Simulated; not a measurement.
# BiCl3: single points with varied inputs

Aim: run BiCl3 under a spread of inputs, and see what each costs and gives.

Program: an electronic-structure code, Gaussian basis. Level of theory: the settings change from run to run. These are calculated values, not measurements.

### Step 1. The geometry

The geometry comes from an earlier relaxation with r2SCAN-D4/def2-SVP; it is a stationary point. Bi takes a core potential in def2 sets; no spin-orbit term is included.

4 atoms, charge 0, spin multiplicity 1.

Atoms are counted from 1 here; the program's logs count them from 0.

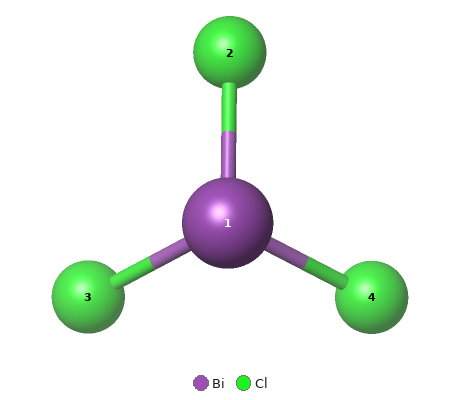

The geometry (bismuth purple, chlorine green); atoms are numbered from 1 in the order of the file.

### Step 2. rPW86-PBE/def2-mTZVPP

Set apart from the defaults: charge +1, multiplicity 2, atoms shaken by 0.03 Å.

Input file in.yaml:

```yaml
crystal:
  periodic: [false, false, false]
  atoms:
    - {symbol: Bi, position_ang: [0.006488, 0.045851, 0.900916]}
    - {symbol: Cl, position_ang: [2.162685, 0.010552, -0.267582]}
    - {symbol: Cl, position_ang: [-1.113193, 1.848169, -0.281434]}
    - {symbol: Cl, position_ang: [-1.093780, -1.870546, -0.291103]}
basis:
  gaussian: {orbitals: def2-mTZVPP}
total_charge: 1
magnetization: {spin_polarized: true, initial_magnetization: 1}
hamiltonian: {xc: {name: rPW86-PBE}}
scf: {omitted_lower_state_checks: [starts]}
output: {forces: true}
```

Run with:

```console
$ dft run in.yaml --threads 4 --pin off --events-out ev --progress --plain --max-ram 3916MiB
```

Output:

```text
Functional definition: rPW86-PBE
  name "rPW86-PBE"
  cite "Murray, Lee & Langreth, J. Chem. Theory Comput. 5, 2754 (2009) doi:10.1021/ct900365q"
  cite "Perdew, Burke & Ernzerhof, Phys. Rev. Lett. 77, 3865 (1996) doi:10.1103/PhysRevLett.77.3865"
  parent pbe
  exchange = rpw86_x
  correlation = pbe_c
these checks for a lower state are left out or cut short: starts
1118 factors; their error is unknown
mean field evaluation 1: about -43433.3097 eV, gradient 3.2e1 eV
mean field evaluation 2: about -43397.7388 eV, gradient 8.3e1 eV
mean field evaluation 4: about -43431.8098 eV, gradient 3.2e1 eV
mean field evaluation 8: about -43439.1396 eV, gradient 8.3e0 eV
mean field evaluation 16: about -43439.7820 eV, gradient 9.4e-2 eV
mean field evaluation 32: about -43439.7699 eV, gradient 7.3e-5 eV
mean field -43439.76988180 eV, -1596.3820986226 hartree, gradient 2.7e-8 eV, S^2 0.753528; 0 other end points of the search recorded, 0 dependent functions left out
the calculation of the forces begins
reference -43439.76998212 eV, -1596.3821023095 hartree; 37, 36 occupied and 80, 81 virtual orbitals, 1118 factors
Total energy: -43439.76998212 eV, -1596.3821023095 hartree
Atom 0 at     0.006488     0.045851     0.900916 Å, force    -0.096104    -0.447579     0.021260 eV/Å
Atom 1 at     2.162685     0.010552    -0.267582 Å, force     0.408662     0.022383    -0.041008 eV/Å
Atom 2 at    -1.113193     1.848169    -0.281434 Å, force    -0.272753     0.523493    -0.132180 eV/Å
Atom 3 at    -1.093780    -1.870546    -0.291103 Å, force    -0.039806    -0.098297     0.151927 eV/Å
Dipole moment:     0.001734    -0.003083     0.350696 e Å
Checks for a lower state left out: starts
```

It took 20 s on 4 threads of Arm Neoverse V2, shared host.

Largest force 0.605 eV/Å, ⟨S²⟩ 0.754.

### Step 3. r2SCAN50/def2-SVPD

This run has atoms shaken by 0.08 Å, D4 dispersion, the search for lower states set to off.

Input file in.yaml:

```yaml
crystal:
  periodic: [false, false, false]
  atoms:
    - {symbol: Bi, position_ang: [-0.088937, -0.161140, 0.906001]}
    - {symbol: Cl, position_ang: [2.194390, 0.033170, -0.279122]}
    - {symbol: Cl, position_ang: [-0.974986, 1.904408, -0.385912]}
    - {symbol: Cl, position_ang: [-1.003846, -1.926164, -0.228386]}
basis:
  gaussian: {orbitals: def2-SVPD}
hamiltonian: {xc: {name: r2SCAN50}, dispersion: d4}
scf: {lower_state_search: off}
```

Launched as before.

Output, cut to the lines that bear on the results:

```text
Functional definition: r2SCAN50
  name "r2SCAN50"
  cite "Bursch, Neugebauer, Ehlert & Grimme, J. Chem. Phys. 156, 134105 (2022) doi:10.1063/5.0086040"
  cite "Furness, Kaplan, Ning, Perdew & Sun, J. Phys. Chem. Lett. 11, 8208 (2020) doi:10.1021/acs.jpclett.0c02405"
  cite "Furness, Kaplan, Ning, Perdew & Sun, J. Phys. Chem. Lett. 11, 9248 (2020) doi:10.1021/acs.jpclett.0c03077"
  parent r2scan
[...]
1142 factors; integrals over basis functions are off by at most 1.7e-4 eV
[...]
mean field -43396.83235650 eV, -1594.8041736719 hartree, gradient 2.0e-6 eV, S^2 0.000000; 0 other end points of the search recorded, 0 dependent functions left out
reference -43396.83236600 eV, -1594.8041740209 hartree; 37, 37 occupied and 76, 76 virtual orbitals, 1142 factors
Total energy: -43396.88997623 eV, -1594.8062911579 hartree
Checks for a lower state left out: stability, starts, cluster_reference, orbital_swaps, neighbouring_geometries, increment
```

Wall time 2 s (4 threads of Arm Neoverse V2, shared host).

### Step 4. r2SCANh/def2-mTZVP

This run has a point charge of 1.00 e beside it, D3(BJ) dispersion, high accuracy.

Input file in.yaml:

```yaml
crystal:
  periodic: [false, false, false]
  atoms:
    - {symbol: Bi, position_ang: [-0.004583, 0.004860, 0.885257]}
    - {symbol: Cl, position_ang: [2.168669, -0.030630, -0.284442]}
    - {symbol: Cl, position_ang: [-1.056859, 1.890460, -0.310587]}
    - {symbol: Cl, position_ang: [-1.107227, -1.864690, -0.290228]}
basis:
  gaussian: {orbitals: def2-mTZVP, point_charges: [{charge: 1.00, position_ang: [6.033, -0.843, 0.709]}]}
hamiltonian: {xc: {name: r2SCANh}, dispersion: d3bj}
accuracy: high
```

The command is unchanged.

Output, cut to the lines that bear on the results:

```text
Warning: the engine holds no damping parameters fitted to this dispersion correction and functional, so the run takes those fitted to r2scanh beside the three-body term, which d3bj leaves out (hamiltonian.dispersion, under Limitations)
Functional definition: r2SCANh
  name "r2SCANh"
  cite "Bursch, Neugebauer, Ehlert & Grimme, J. Chem. Phys. 156, 134105 (2022) doi:10.1063/5.0086040"
  cite "Furness, Kaplan, Ning, Perdew & Sun, J. Phys. Chem. Lett. 11, 8208 (2020) doi:10.1021/acs.jpclett.0c02405"
  cite "Furness, Kaplan, Ning, Perdew & Sun, J. Phys. Chem. Lett. 11, 9248 (2020) doi:10.1021/acs.jpclett.0c03077"
  parent r2scan
[...]
1890 factors; integrals over basis functions are off by at most 9.2e-9 eV
[...]
mean field -43412.44597440 eV, -1595.3779635465 hartree, gradient 2.8e-8 eV, S^2 0.000000; 0 other end points of the search recorded, 0 dependent functions left out
reference -43412.44597504 eV, -1595.3779635699 hartree; 37, 37 occupied and 65, 65 virtual orbitals, 1890 factors
Total energy: -43412.49681698 eV, -1595.3798319769 hartree
```

It took 7 s on 4 threads of Arm Neoverse V2, shared host.

### Step 5. PBE-QIDH/def2-SVP

in.yaml, as its differences from that of step 4:

```diff
@@ -8,4 +8,5 @@
 basis:
-  gaussian: {orbitals: def2-mTZVP, point_charges: [{charge: 1.00, position_ang: [6.033, -0.843, 0.709]}]}
-hamiltonian: {xc: {name: r2SCANh}, dispersion: d3bj}
-accuracy: high
+  gaussian: {orbitals: def2-SVP}
+hamiltonian: {xc: {name: PBE-QIDH}}
+scf: {omitted_lower_state_checks: [starts]}
+output: {forces: true}
```

Launched as before.

Output, cut to the lines that bear on the results:

```text
Functional definition: PBE-QIDH
  name "PBE-QIDH"
  cite "Brémond, Sancho-García, Pérez-Jiménez & Adamo, J. Chem. Phys. 141, 031101 (2014) doi:10.1063/1.4890314"
  cite "Perdew, Burke & Ernzerhof, Phys. Rev. Lett. 77, 3865 (1996) doi:10.1103/PhysRevLett.77.3865"
[...]
807 factors; integrals over basis functions are off by at most 2.7e-4 eV
[...]
mean field -43364.64334425 eV, -1593.6212492903 hartree, gradient 2.0e-6 eV, S^2 0.000000; 0 other end points of the search recorded, 0 dependent functions left out
19 core orbitals not correlated: weight in the atoms' cores, before any rotation towards them, 1.000 or more for the frozen orbitals, at most 0.000 for the correlated occupied ones
reference -43364.64335299 eV, -1593.6212496114 hartree; 18, 18 occupied and 43, 43 virtual orbitals, 807 factors
second order -15.51999801 eV of doubles, -0.00000000 eV of singles
[...]
Total energy: -43369.81668566 eV, -1593.8113660804 hartree
Atom 0 at    -0.004583     0.004860     0.885257 Å, force     0.002741    -0.002439    -0.443179 eV/Å
Atom 1 at     2.168669    -0.030630    -0.284442 Å, force    -0.328203     0.005195     0.146281 eV/Å
Atom 2 at    -1.056859     1.890460    -0.310587 Å, force     0.158911    -0.286170     0.149993 eV/Å
Atom 3 at    -1.107227    -1.864690    -0.290228 Å, force     0.166551     0.283414     0.146905 eV/Å
Dipole moment:    -0.004581     0.004905     0.893373 e Å
Checks for a lower state left out: starts
```

Run time: 2.6 s. Hardware: 4 threads of Arm Neoverse V2, shared host.

Largest force 0.443 eV/Å, dipole 4.29 D.

### Step 6. The runs in one table

| level | charge | multiplicity | geometry | functions | energy (eV) | time |
| --- | --- | --- | --- | --- | --- | --- |
| rPW86-PBE/def2-mTZVPP | 1 | 2 | shaken | 117 | -43439.770 | 20 s |
| r2SCAN50/def2-SVPD | 0 | 1 | shaken | 113 | -43396.890 | 2 s |
| r2SCANh/def2-mTZVP | 0 | 1 | relaxed, point charge | 102 | -43412.497 | 7 s |
| PBE-QIDH/def2-SVP | 0 | 1 | relaxed | 80 | -43369.817 | 2.6 s |

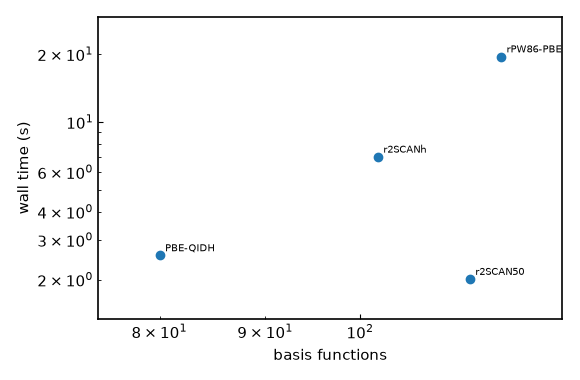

Wall time against the number of basis functions (shared host).

### Step 7. Results

| quantity | value |
| --- | --- |
| runs | 4 |
| quickest | r2SCAN50/def2-SVPD, 2 s |
| slowest | rPW86-PBE/def2-mTZVPP, 20 s |

The runs differ in state or geometry as well as level, so their energies can't be set against each other. Run time spans a factor of 10, from r2SCAN50/def2-SVPD to rPW86-PBE/def2-mTZVPP. The jobs differ in tasks and options as well as level. At the r2SCAN-D4/def2-SVP geometry and in the same state, the sound runs without point charges leave forces up to 0.44 eV/Å (PBE-QIDH/def2-SVP).
